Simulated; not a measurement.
# Single-point calculation of GaH$_{3}$

The run: single-point calculation of GaH$_{3}$. Method and program: RKS CAM-B3LYP-D4/def2-TZVPP.

The geometry comes from this level: PBE0-D4/def2-TZVP.

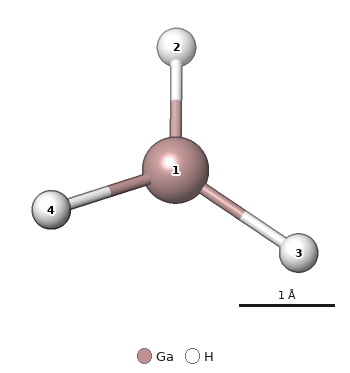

Figure 1. The input geometry (ball-and-stick view, seen at a tilt; atoms are numbered from 1 in the order of the input). Sticks mark near contacts. Bond lengths as drawn: Ga–H 1.57 Å.

### The input
```yaml
crystal:
  periodic: [false, false, false]
  atoms:
    - {symbol: Ga, position_ang: [-0.967510, -0.226830, -0.832045]}
    - {symbol: H, position_ang: [0.190144, 0.138013, -1.825392]}
    - {symbol: H, position_ang: [-1.188368, -1.718013, -0.398905]}
    - {symbol: H, position_ang: [-1.904228, 0.899529, -0.271785]}
basis:
  gaussian: {orbitals: def2-TZVPP}
hamiltonian: {xc: {name: CAM-B3LYP}, dispersion: d4}
```

Run on 2 threads of Arm Neoverse V2, 23 GiB of memory available, shared host.

Launched with:
```bash
dft run in.yaml --threads 2 --pin off --events-out ev --progress --plain --max-ram 4352MiB
```

### The program's output
```
Functional definition: CAM-B3LYP
  name "CAM-B3LYP"
  cite "Yanai, Tew & Handy, Chem. Phys. Lett. 393, 51 (2004) doi:10.1016/j.cplett.2004.06.011"
  cite "Iikura, Tsuneda, Yanai & Hirao, J. Chem. Phys. 115, 3540 (2001) doi:10.1063/1.1383587"
  cite "Becke, Phys. Rev. A 38, 3098 (1988) doi:10.1103/PhysRevA.38.3098"
  cite "Lee, Yang & Parr, Phys. Rev. B 37, 785 (1988) doi:10.1103/PhysRevB.37.785"
  cite "Vosko, Wilk & Nusair, Can. J. Phys. 58, 1200 (1980) doi:10.1139/p80-159"
  parameter alpha = 0.19
  parameter beta = 0.46
  parameter omega = 0.33/bohr
  parameter ac = 0.81
  # Exact exchange under (alpha + beta erf(omega r))/r, Becke's under what is left of 1/r.
  exchange = (1 - alpha - beta)*b88_x + beta*b88_x_sr(omega) + alpha*exact_x + beta*exact_x_lr(omega)
  correlation = (1 - ac)*vwn5_c + ac*lyp_c
580 factors; their error is unknown
150 factors; integrals over basis functions are off by at most 9.3e-6 eV
mean field evaluation 1: about -52428.5717 eV, gradient 2.3e1 eV
mean field evaluation 2: about -52428.6056 eV, gradient 2.7e1 eV
mean field evaluation 4: about -52429.0773 eV, gradient 2.7e-1 eV
mean field evaluation 8: about -52429.2160 eV, gradient 5.8e-4 eV
mean field -52429.21602271 eV, -1926.7381510356 hartree, gradient 2.5e-5 eV, S^2 0.000000; 0 other end points of the search recorded, 0 dependent functions left out
reference -52429.21612968 eV, -1926.7381549665 hartree; 17, 17 occupied and 73, 73 virtual orbitals, 580 factors
Total energy: -52429.24454172 eV, -1926.7391990898 hartree
```

### Key numbers

```json
{"quantity": "outcome", "value": "converged"}
{"quantity": "total energy", "value": "−52429.2445 eV"}
{"quantity": "mean-field energy", "value": "−52429.2161 eV"}
{"quantity": "dispersion energy", "value": "−0.0284 eV"}
{"quantity": "SCF solution under orbital rotations", "value": "stable"}
{"quantity": "wall time", "value": "0.6 s (CPU time 1 s)"}
{"quantity": "peak memory", "value": "0.36 GiB"}
```
